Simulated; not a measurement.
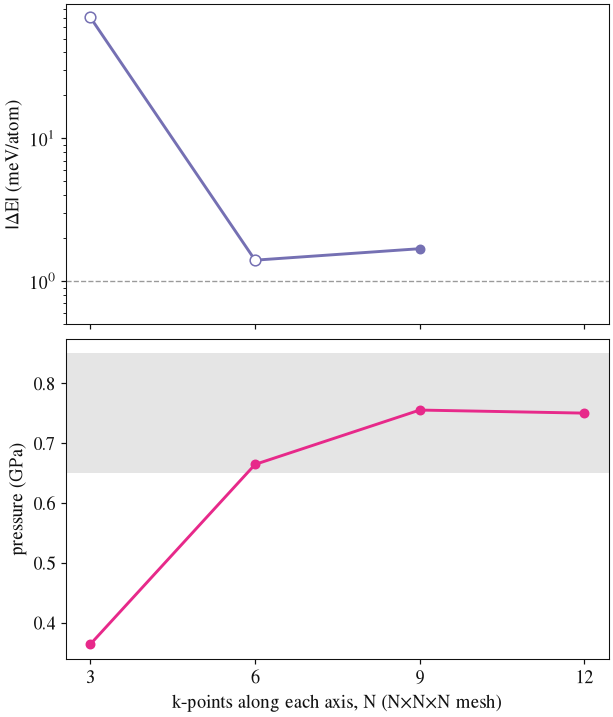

Scan of the k-point mesh.
Na₃Hg (R-3m, 4 atoms in the cell); the program, DFT PBE, scalar-relativistic, plane waves, PAW; cutoff 420 eV, Gaussian smearing of 0.1 eV.
ΔE is the free energy less its value at the densest setting, 12×12×12.
Dashed lines or grey bands mark the tolerance: 1 meV/atom and 0.1 GPa.
On logarithmic panels, open markers lie below the reference value and filled ones above.

### From which setting is the free energy converged to 1 meV/atom?

The free energy at the last setting but one, 9×9×9, is still more than 1 meV/atom from the densest setting's value, so the scan doesn't show it converged. It is off by 70 meV/atom at 3×3×3, 1.4 meV/atom at 6×6×6 and 1.7 meV/atom at 9×9×9 (on both sides of it). The system is metallic at this level, and the Fermi surface makes the k-point sum converge slowly and unevenly.

### How does the pressure behave (tolerance 0.1 GPa)?

The pressure is within 0.1 GPa of the densest setting's value from 6×6×6 on. It is 0.36 GPa at 3×3×3 and 0.75 GPa at 12×12×12.

Time and hardware: 4 timed runs behind this (PBE single point; inputs of 4 atoms) took 1.1 to 16 s of wall time each, on 2 threads (processor not recorded). The program was a development build.
